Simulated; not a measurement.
# The crystal structure of YF₃

YF₃ (space group Pnma, No. 62); a = 6.301 Å, b = 6.747 Å and c = 4.264 Å. Cell and atoms were relaxed with LDA.

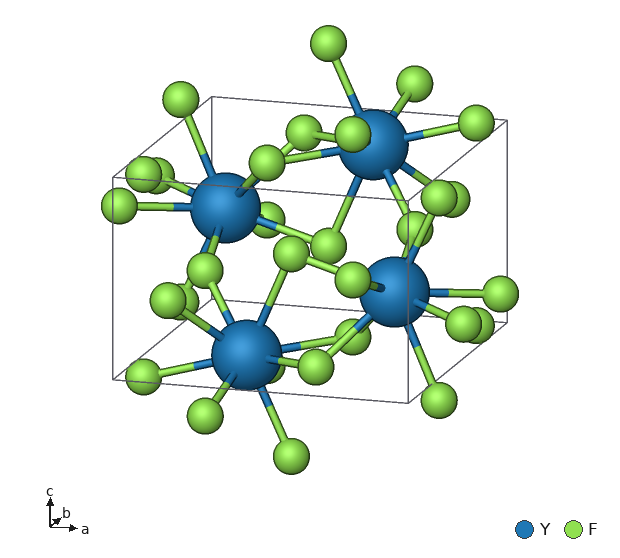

The frame is the conventional cell. Atoms beyond the cell are drawn where they complete the neighbours of those inside.

Around each Y lie nine F, at the corners of a distorted tricapped trigonal prism, eight at 2.26–2.29 Å and one at 2.40 Å. Each F is bound to three Y. The bonds link all atoms into one three-dimensional net.

With 4 formula units in a cell of 181.3 Å³ the density is 5.35 g/cm³.

Measured cost: 57 s on 4 threads of Arm Neoverse V1, shared host (cell relaxation, LDA, YF3, 16 atoms, k-mesh 5×4×7, cutoff 420 eV).
